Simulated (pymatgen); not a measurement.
# EuMnBi₂ seen with X-rays and with neutrons

EuMnBi₂, tetragonal, space group I4/mmm (No. 139), with a = 4.636 Å and c = 21.542 Å (computed by DFT). The two patterns below are simulations from the same structure, for Cu Kα radiation (1.5418 Å) and neutrons of 2.0775 Å (without magnetic scattering). The axis Q = 4π sin θ/λ doesn’t depend on the wavelength, so lines of the same planes stand at the same place.

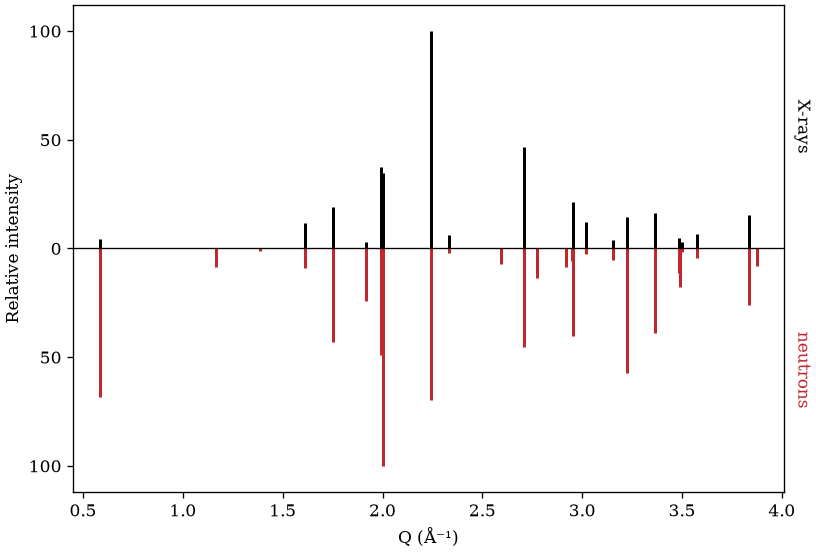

In the range that both cover, (114) (d = 2.800 Å) is the strongest line with X-rays and (112) (d = 3.136 Å) with neutrons. (112) goes from 35 % with X-rays to 100 % with neutrons. (114) goes from 100 % with X-rays to 70 % with neutrons. X-rays scatter from electrons, so Bi with 83 of them outweighs Mn with 25, and the atoms' scattering falls off towards high Q. Neutrons scatter from nuclei, without such a fall-off, and with scattering lengths that have nothing to do with the number of electrons: 8.5 fm for Bi, 7.2 fm for Eu and −3.7 fm for Mn. The negative sign of Mn means a phase opposite to that of the other nuclei. The X-ray pattern was computed with a B factor of 0.4 Å², the neutron pattern with the atoms at rest. Both patterns are scaled to their strongest line in the range shown, and some weak lines are left out.

Wall times of the underlying runs (pymatgen, EuMnBi2), all on 1 thread of Arm Neoverse V1, shared host:

| run | wall time |
| --- | --- |
| X-ray powder pattern | 1.6 s |
| neutron powder pattern | 1.5 s |
